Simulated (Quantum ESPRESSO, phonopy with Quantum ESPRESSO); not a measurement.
# LiBr (Fm-3m): phonons against volume, part 6 of 8

Wanted: mode Grüneisen parameters of LiBr and a free-energy fit over volumes.

What experiment has found for this phase:
- volume expansion coefficient 149.4 1e-6/K and heat capacity C_P per formula unit 48.9 J/mol/K near room temperature (given in “High-Throughput Prediction of Finite-Temperature Properties using the Quasi-Harmonic Approximation”, 2016, arXiv:1603.06924)
- volume expansion coefficient 146.7 1e-6/K near room temperature (given in “Descriptors for thermal expansion in solids”, 2017, arXiv:1701.03966)

Quantum ESPRESSO 7.5; DFT LDA, scalar-relativistic, plane waves, PseudoDojo norm-conserving pseudopotentials.

So far, highest frequency (cm⁻¹): step 8 (lattice dynamics at this volume, V/V0 1) 374.

## (9) Ground state at this cell, V/V0 1.02

A tight ground state at this cell gives the energy of this member; its pressure is the stress at this cutoff, which can carry an offset from the finite basis.

This step: DFT LDA, scalar-relativistic, plane waves, PseudoDojo norm-conserving pseudopotentials (Quantum ESPRESSO 7.5).

System of this step: LiBr. It takes space group Fm-3m (No. 225, cubic). The conventional cell has a = 5.345 Å, b = 5.345 Å, c = 5.345 Å, α = 90.00°, β = 90.00°, γ = 90.00°. Nearest to Li lie 6 Br at 2.67 Å. Nearest to Br lie 6 Li at 2.67 Å. Farther neighbours and most contacts between anions are not listed.

The input, scf.in:

```
 &control
    calculation='scf',
    prefix='x',
    outdir='./tmp',
    pseudo_dir='./pseudo',
    tprnfor=.true.,
    tstress=.true.,
 /
 &system
    ibrav=0,
    nat=2,
    ntyp=2,
    ecutwfc=74.0,
    occupations='fixed',
    nbnd=7,
 /
 &electrons
    conv_thr=1.0d-12,
    mixing_beta=0.7,
    electron_maxstep=100,
 /
ATOMIC_SPECIES
 Li      6.9400  Li.upf
 Br     79.9040  Br.upf
CELL_PARAMETERS angstrom
     0.000000000    2.672336156    2.672336156
     2.672336156    0.000000000    2.672336156
     2.672336156    2.672336156    0.000000000
ATOMIC_POSITIONS crystal
 Li     0.000000000   0.000000000   0.000000000
 Br     0.500000000   0.500000000   0.500000000
K_POINTS automatic
 8 8 8 0 0 0
```

Command:

```bash
$ OMP_NUM_THREADS=1 mpirun -n 8 pw.x -nk 8 -in scf.in > scf.out
```

What it wrote:

```text
[banner, memory and clock lines left out]
Program PWSCF v.7.5

     Message from routine setup:
     using ibrav=0 with symmetry is DISCOURAGED, use correct ibrav instead

     G-vector sticks info

     bravais-lattice index     =            0
     lattice parameter (alat)  =       7.1418  a.u.
     unit-cell volume          =     257.5727 (a.u.)^3
     number of atoms/cell      =            2
     number of atomic types    =            2
     number of electrons       =        10.00
[...]
atom    2 type  2   force =     0.00000000    0.00000000    0.00000000

     Total force =     0.000000     Total SCF correction =     0.000000

     Computing stress (Cartesian axis) and pressure

          total   stress  (Ry/bohr**3)                   (kbar)     P=       -6.42
  -0.00004363   0.00000000   0.00000000           -6.42        0.00        0.00
   0.00000000  -0.00004363   0.00000000            0.00       -6.42        0.00
   0.00000000   0.00000000  -0.00004363            0.00        0.00       -6.42

     XML data file, charge density, pseudopotentials, collected wavefunctions
[key lines of the parts left out:]
!    total energy              =     -46.03185305 Ry
convergence has been achieved in   8 iterations
```

It took 2.4 s on 8 MPI ranks of Arm Neoverse V1, shared host; 18 s of CPU time.

At this level the gap is 5.05 eV on the k-mesh of the self-consistent run, which can miss the band edges.

## (10) Born charges and dielectric tensor

In a polar crystal the Born charges and ε∞ give the long-range dipole term that a finite supercell misses. They are those of this k-mesh and were not tested on a denser one; where the gap is small they converge slowly, and the LO modes with them.

The input, ph.in:

```
phonons
 &inputph
    prefix='x',
    outdir='./tmp',
    fildyn='x.dyn',
    tr2_ph=1.0d-18,
    epsil=.true.,
 /
0.000000000 0.000000000 0.000000000
```

scf.in is that of step 9.

Command:

```bash
$ OMP_NUM_THREADS=1 mpirun -n 8 ph.x -nk 8 -in ph.in > ph.out
```

What it wrote:

```text
[banner, memory and clock lines left out]
Program PHONON v.7.5

     ./tmp/x.save/

     IMPORTANT: XC functional enforced from input :
     Exchange-correlation= PW
                           (   1   4   0   0   0   0   0)
     Any further DFT definition will be discarded
     Please, verify this is what you really want

     G-vector sticks info

     Reading collected, re-writing distributed wavefunctions in ./tmp/

     Number and degeneracy of irreps per q-point
       N         xq(1)         xq(2)         xq(3)   N irreps
[...]
freq (    1) =       0.014508 [THz] =       0.483933 [cm-1]
     freq (    2) =       0.014508 [THz] =       0.483933 [cm-1]
     freq (    3) =       0.014508 [THz] =       0.483933 [cm-1]
     freq (    4) =       5.517084 [THz] =     184.030117 [cm-1]
     freq (    5) =       5.517084 [THz] =     184.030117 [cm-1]
     freq (    6) =       5.517084 [THz] =     184.030117 [cm-1]
 **************************************************************************

     Mode symmetry, O_h (m-3m)  point group:

     freq (   1-   3) =          0.5  [cm-1]   --> T_1u G_15  G_4- I
     freq (   4-   6) =        184.0  [cm-1]   --> T_1u G_15  G_4- I
```

The job ended after 27 s (8 MPI ranks).

The Born charges sum to zero within 0.0019 e; the rest is removed before use. Acoustic frequencies in this log differ from zero by the error of the sum rule, which ph.x does not impose.

## (11) A displaced supercell

One atom (for the harmonic constants) or a pair of atoms (for the cubic ones) is moved by a few hundredths of an ångström; the forces on all atoms give a column of force constants. The threshold is tight because the forces are small.

System of this step: LiBr. Symmetry: Imm2, No. 44, orthorhombic system. Conventional cell: a = 7.559 Å, b = 10.689 Å, c = 7.559 Å, α = 90.00°, β = 90.00°, γ = 90.00°. Nearest to Li lie 6 Br at 2.66 to 2.69 Å. Nearest to Li lie 6 Br at 2.67 Å. Nearest to Br lie 6 Li at 2.67 Å. Farther neighbours and most contacts between anions are not listed.

The input, disp-00001.in:

```
 &control
    calculation='scf',
    prefix='x',
    outdir='./tmp',
    pseudo_dir='./pseudo',
    tprnfor=.true.,
    disk_io='none',
 /
 &system
    ibrav=0,
    nat=16,
    ntyp=2,
    ecutwfc=74.0,
    occupations='fixed',
    nbnd=42,
 /
 &electrons
    conv_thr=1.0d-11,
    mixing_beta=0.7,
    electron_maxstep=100,
 /
ATOMIC_SPECIES
 Li      6.9400  Li.upf
 Br     79.9040  Br.upf
CELL_PARAMETERS angstrom
     0.000000000    5.344672312    5.344672312
     5.344672312    0.000000000    5.344672312
     5.344672312    5.344672312    0.000000000
ATOMIC_POSITIONS crystal
 Li     0.002646025   0.000000000   0.000000000
 Li     0.500000000   0.000000000   0.000000000
 Li     0.000000000   0.500000000   0.000000000
 Li     0.500000000   0.500000000   0.000000000
 Li     0.000000000   0.000000000   0.500000000
 Li     0.500000000   0.000000000   0.500000000
 Li     0.000000000   0.500000000   0.500000000
 Li     0.500000000   0.500000000   0.500000000
 Br     0.250000000   0.250000000   0.250000000
 Br     0.750000000   0.250000000   0.250000000
 Br     0.250000000   0.750000000   0.250000000
 Br     0.750000000   0.750000000   0.250000000
 Br     0.250000000   0.250000000   0.750000000
 Br     0.750000000   0.250000000   0.750000000
 Br     0.250000000   0.750000000   0.750000000
 Br     0.750000000   0.750000000   0.750000000
K_POINTS automatic
 3 3 3 0 0 0
```

Command:

```bash
$ OMP_NUM_THREADS=1 mpirun -n 4 pw.x -nk 4 -in disp-00001.in > disp-00001.out
```

What it wrote:

```text
[banner, memory and clock lines left out]
Program PWSCF v.7.5

     Message from routine setup:
     using ibrav=0 with symmetry is DISCOURAGED, use correct ibrav instead

     G-vector sticks info

     bravais-lattice index     =            0
     lattice parameter (alat)  =      14.2835  a.u.
     unit-cell volume          =    2060.5817 (a.u.)^3
     number of atoms/cell      =           16
     number of atomic types    =            2
     number of electrons       =        80.00
[...]
atom    1 type  1   force =     0.00000000   -0.00076232   -0.00076232
     atom    2 type  1   force =    -0.00000000    0.00023649    0.00023649
     atom    3 type  1   force =     0.00021744   -0.00000615    0.00001904
[...]
atom   15 type  2   force =     0.00000217    0.00001101    0.00001101
     atom   16 type  2   force =     0.00000005   -0.00000081   -0.00000081

     Total force =     0.001356     Total SCF correction =     0.000001
     Message from routine punch:
     Nothing written, as per user request (disk_io='none')
[key lines of the parts left out:]
!    total energy              =    -368.25447330 Ry
convergence has been achieved in  10 iterations
```

Wall time 65 s (4 MPI ranks).

## (12) Phonons, V/V0 1.02

This step: DFT LDA, scalar-relativistic, plane waves, PseudoDojo norm-conserving pseudopotentials (phonopy with Quantum ESPRESSO 4.10.0 / 7.5).

Elapsed: 66 s, on 8 threads; 8.7 min of CPU time.

Phonopy, LO-TO term from ph.x's tensors. Phonon branches along the path, in cm⁻¹:

```csv
point,branch 1,branch 2,branch 3,branch 4,branch 5,branch 6
Γ,0,0,0,184,184,340
X,77,77,113,193,193,209
U,76,102,105,188,225,249
jump to K,76,102,105,188,225,249
Γ,0,0,0,184,184,340
L,73,73,127,205,205,367
W,93,97,97,221,221,221
X,77,77,113,193,193,209
```

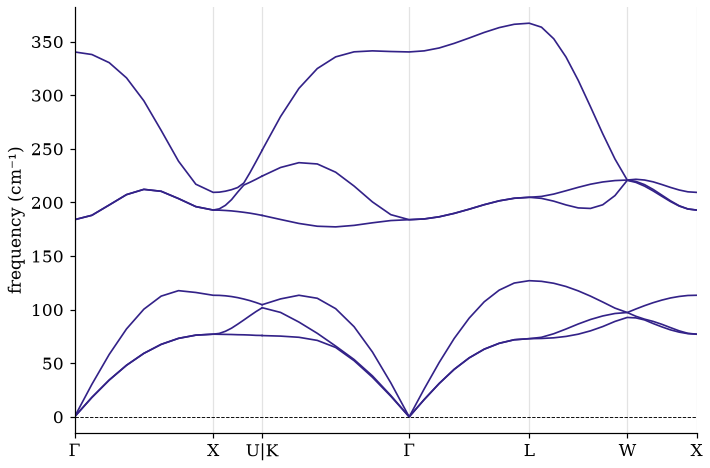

Phonon branches along the path.

No mode is imaginary beyond numerical noise along the path. The highest zone-centre mode (no LO–TO term) moved by -6.2 % for a volume change of +2.0 %.

The time given is that of the 2 pw.x runs on displaced cells behind this step.

## (13) Ground state at this cell, V/V0 0.98

A tight ground state at this cell gives the energy of this member; its pressure is the stress at this cutoff, which can carry an offset from the finite basis.

This step: DFT LDA, scalar-relativistic, plane waves, PseudoDojo norm-conserving pseudopotentials (Quantum ESPRESSO 7.5).

System of this step: LiBr. The structure is cubic, space group Fm-3m (No. 225). The conventional cell has a = 5.274 Å, b = 5.274 Å, c = 5.274 Å, α = 90.00°, β = 90.00°, γ = 90.00°. Nearest to Li lie 6 Br at 2.64 Å. Br has 6 Li at 2.64 Å nearest. Farther neighbours and most contacts between anions are not listed.

scf.in, as its differences from that of step 10:

```diff
@@ -25,5 +25,5 @@
 CELL_PARAMETERS angstrom
-     0.000000000    2.672336156    2.672336156
-     2.672336156    0.000000000    2.672336156
-     2.672336156    2.672336156    0.000000000
+     0.000000000    2.636936807    2.636936807
+     2.636936807    0.000000000    2.636936807
+     2.636936807    2.636936807    0.000000000
 ATOMIC_POSITIONS crystal
```

Command:

```bash
$ OMP_NUM_THREADS=1 mpirun -n 8 pw.x -nk 8 -in scf.in > scf.out
```

What it wrote:

```text
[banner, memory and clock lines left out]
Program PWSCF v.7.5

     Message from routine setup:
     using ibrav=0 with symmetry is DISCOURAGED, use correct ibrav instead

     G-vector sticks info

     bravais-lattice index     =            0
     lattice parameter (alat)  =       7.0472  a.u.
     unit-cell volume          =     247.4718 (a.u.)^3
     number of atoms/cell      =            2
     number of atomic types    =            2
     number of electrons       =        10.00
[...]
atom    2 type  2   force =     0.00000000    0.00000000   -0.00000000

     Total force =     0.000000     Total SCF correction =     0.000000

     Computing stress (Cartesian axis) and pressure

          total   stress  (Ry/bohr**3)                   (kbar)     P=        6.94
   0.00004715  -0.00000000   0.00000000            6.94       -0.00        0.00
   0.00000000   0.00004715   0.00000000            0.00        6.94        0.00
  -0.00000000   0.00000000   0.00004715           -0.00        0.00        6.94

     XML data file, charge density, pseudopotentials, collected wavefunctions
[key lines of the parts left out:]
!    total energy              =     -46.03184412 Ry
convergence has been achieved in   8 iterations
```

Elapsed: 2.2 s, on 8 MPI ranks; 17 s of CPU time.

The run ends at a pressure of 0.69 GPa.

## (14) Zone-centre response

In a polar crystal the Born charges and ε∞ give the long-range dipole term that a finite supercell misses. They are those of this k-mesh and were not tested on a denser one; where the gap is small they converge slowly, and the LO modes with them.

ph.in is that of step 10.

scf.in is that of step 13.

Command:

```bash
$ OMP_NUM_THREADS=1 mpirun -n 8 ph.x -nk 8 -in ph.in > ph.out
```

What it wrote:

```text
[banner, memory and clock lines left out]
Program PHONON v.7.5

     ./tmp/x.save/

     IMPORTANT: XC functional enforced from input :
     Exchange-correlation= PW
                           (   1   4   0   0   0   0   0)
     Any further DFT definition will be discarded
     Please, verify this is what you really want

     G-vector sticks info

     Reading collected, re-writing distributed wavefunctions in ./tmp/

     Number and degeneracy of irreps per q-point
       N         xq(1)         xq(2)         xq(3)   N irreps
[...]
freq (    1) =       0.015768 [THz] =       0.525968 [cm-1]
     freq (    2) =       0.015768 [THz] =       0.525968 [cm-1]
     freq (    3) =       0.015768 [THz] =       0.525968 [cm-1]
     freq (    4) =       6.257858 [THz] =     208.739678 [cm-1]
     freq (    5) =       6.257858 [THz] =     208.739678 [cm-1]
     freq (    6) =       6.257858 [THz] =     208.739678 [cm-1]
 **************************************************************************

     Mode symmetry, O_h (m-3m)  point group:

     freq (   1-   3) =          0.5  [cm-1]   --> T_1u G_15  G_4- I
     freq (   4-   6) =        208.7  [cm-1]   --> T_1u G_15  G_4- I
```

The job ended after 27 s (8 MPI ranks).

The Born charges sum to zero within 0.0022 e; the rest is removed before use. Acoustic frequencies in this log differ from zero by the error of the sum rule, which ph.x does not impose.

## (15) Forces on a displaced cell

One atom (for the harmonic constants) or a pair of atoms (for the cubic ones) is moved by a few hundredths of an ångström; the forces on all atoms give a column of force constants. The threshold is tight because the forces are small.

System of this step: LiBr. Symmetry: Imm2, No. 44, orthorhombic system. The conventional cell has a = 7.458 Å, b = 10.548 Å, c = 7.458 Å, α = 90.00°, β = 90.00°, γ = 90.00°. Nearest to Li lie 6 Br at 2.62 to 2.65 Å. Nearest to Li lie 6 Br at 2.64 Å. Li has 6 Br at 2.64 Å nearest. Br has 6 Li at 2.64 Å nearest. Farther neighbours and most contacts between anions are not listed.

disp-00001.in, as its differences from that of step 11:

```diff
@@ -25,7 +25,7 @@
 CELL_PARAMETERS angstrom
-     0.000000000    5.344672312    5.344672312
-     5.344672312    0.000000000    5.344672312
-     5.344672312    5.344672312    0.000000000
+     0.000000000    5.273873614    5.273873614
+     5.273873614    0.000000000    5.273873614
+     5.273873614    5.273873614    0.000000000
 ATOMIC_POSITIONS crystal
- Li     0.002646025   0.000000000   0.000000000
+ Li     0.002681546   0.000000000   0.000000000
  Li     0.500000000   0.000000000   0.000000000
```

Command:

```bash
$ OMP_NUM_THREADS=1 mpirun -n 4 pw.x -nk 4 -in disp-00001.in > disp-00001.out
```

What it wrote:

```text
[banner, memory and clock lines left out]
Program PWSCF v.7.5

     Message from routine setup:
     using ibrav=0 with symmetry is DISCOURAGED, use correct ibrav instead

     G-vector sticks info

     bravais-lattice index     =            0
     lattice parameter (alat)  =      14.0943  a.u.
     unit-cell volume          =    1979.7746 (a.u.)^3
     number of atoms/cell      =           16
     number of atomic types    =            2
     number of electrons       =        80.00
[...]
atom    1 type  1   force =     0.00000000   -0.00089301   -0.00089301
     atom    2 type  1   force =     0.00000000    0.00024172    0.00024172
     atom    3 type  1   force =     0.00022182   -0.00000641    0.00001988
[...]
atom   15 type  2   force =     0.00000292    0.00000332    0.00000332
     atom   16 type  2   force =     0.00000004    0.00000012    0.00000012

     Total force =     0.001560     Total SCF correction =     0.000001
     Message from routine punch:
     Nothing written, as per user request (disk_io='none')
[key lines of the parts left out:]
!    total energy              =    -368.25433323 Ry
convergence has been achieved in  10 iterations
```

It took 64 s on 4 MPI ranks; 4.3 min of CPU time.

## (16) Lattice dynamics at this volume, V/V0 0.98

This step: DFT LDA, scalar-relativistic, plane waves, PseudoDojo norm-conserving pseudopotentials (phonopy with Quantum ESPRESSO 4.10.0 / 7.5).

It took 67 s on 8 threads; 8.7 min of CPU time.

No mode is imaginary beyond numerical noise along the path. The highest zone-centre mode (no LO–TO term) moved by +6.3 % for a volume change of -2.0 %.

The time given is that of the 2 pw.x runs on displaced cells behind this step.

## (17) Self-consistent run, V/V0 1.04

A tight ground state at this cell gives the energy of this member; its pressure is the stress at this cutoff, which can carry an offset from the finite basis.

This step: DFT LDA, scalar-relativistic, plane waves, PseudoDojo norm-conserving pseudopotentials (Quantum ESPRESSO 7.5).

System of this step: LiBr. It takes space group Fm-3m (No. 225, cubic). Conventional cell: a = 5.379 Å, b = 5.379 Å, c = 5.379 Å, α = 90.00°, β = 90.00°, γ = 90.00°. Nearest to Li lie 6 Br at 2.69 Å. Nearest to Br lie 6 Li at 2.69 Å. Farther neighbours and most contacts between anions are not listed.

scf.in, as its differences from that of step 14:

```diff
@@ -25,5 +25,5 @@
 CELL_PARAMETERS angstrom
-     0.000000000    2.636936807    2.636936807
-     2.636936807    0.000000000    2.636936807
-     2.636936807    2.636936807    0.000000000
+     0.000000000    2.689689474    2.689689474
+     2.689689474    0.000000000    2.689689474
+     2.689689474    2.689689474    0.000000000
 ATOMIC_POSITIONS crystal
```

Command:

```bash
$ OMP_NUM_THREADS=1 mpirun -n 8 pw.x -nk 8 -in scf.in > scf.out
```

What it wrote:

```text
[banner, memory and clock lines left out]
Program PWSCF v.7.5

     Message from routine setup:
     using ibrav=0 with symmetry is DISCOURAGED, use correct ibrav instead

     G-vector sticks info

     bravais-lattice index     =            0
     lattice parameter (alat)  =       7.1881  a.u.
     unit-cell volume          =     262.6232 (a.u.)^3
     number of atoms/cell      =            2
     number of atomic types    =            2
     number of electrons       =        10.00
[...]
atom    2 type  2   force =    -0.00000000    0.00000000    0.00000000

     Total force =     0.000000     Total SCF correction =     0.000000

     Computing stress (Cartesian axis) and pressure

          total   stress  (Ry/bohr**3)                   (kbar)     P=      -12.08
  -0.00008215  -0.00000000  -0.00000000          -12.08       -0.00       -0.00
  -0.00000000  -0.00008215  -0.00000000           -0.00      -12.08       -0.00
  -0.00000000  -0.00000000  -0.00008215           -0.00       -0.00      -12.08

     XML data file, charge density, pseudopotentials, collected wavefunctions
[key lines of the parts left out:]
!    total energy              =     -46.03153745 Ry
convergence has been achieved in   8 iterations
```

The job ended after 2.5 s (8 MPI ranks).

The run ends at a pressure of -1.21 GPa.

## (18) Zone-centre response

In a polar crystal the Born charges and ε∞ give the long-range dipole term that a finite supercell misses. They are those of this k-mesh and were not tested on a denser one; where the gap is small they converge slowly, and the LO modes with them.

ph.in is that of step 14.

scf.in is that of step 17.

Command:

```bash
$ OMP_NUM_THREADS=1 mpirun -n 8 ph.x -nk 8 -in ph.in > ph.out
```

What it wrote:

```text
[banner, memory and clock lines left out]
Program PHONON v.7.5

     ./tmp/x.save/

     IMPORTANT: XC functional enforced from input :
     Exchange-correlation= PW
                           (   1   4   0   0   0   0   0)
     Any further DFT definition will be discarded
     Please, verify this is what you really want

     G-vector sticks info

     Reading collected, re-writing distributed wavefunctions in ./tmp/

     Number and degeneracy of irreps per q-point
       N         xq(1)         xq(2)         xq(3)   N irreps
[...]
freq (    1) =       0.012089 [THz] =       0.403239 [cm-1]
     freq (    2) =       0.012089 [THz] =       0.403239 [cm-1]
     freq (    3) =       0.012089 [THz] =       0.403239 [cm-1]
     freq (    4) =       5.152464 [THz] =     171.867694 [cm-1]
     freq (    5) =       5.152464 [THz] =     171.867694 [cm-1]
     freq (    6) =       5.152464 [THz] =     171.867694 [cm-1]
 **************************************************************************

     Mode symmetry, O_h (m-3m)  point group:

     freq (   1-   3) =          0.4  [cm-1]   --> T_1u G_15  G_4- I
     freq (   4-   6) =        171.9  [cm-1]   --> T_1u G_15  G_4- I
```

Run time: 32 s. Hardware: 8 MPI ranks.

ε∞:

```
3.62 0.00 0.00
0.00 3.62 0.00
0.00 0.00 3.62
```

The Born charges sum to zero within 0.0018 e; the rest is removed before use. Acoustic frequencies in this log differ from zero by the error of the sum rule, which ph.x does not impose.

[end of part 6 of 8]

[Logs are printed without paths, hosts, clocks, repeated set-up lines and the standing remarks that a program may print on its own settings, such as how far it seeks lower states.]

[Hosts, paths, dates, database ids (printed as entryN), source tags and the programs' standing remarks are cut or masked in the printed files.]

[A step with changed settings may run another functional than the one named; its input shows which.]

[Of the runs on displaced cells, only some may be shown.]
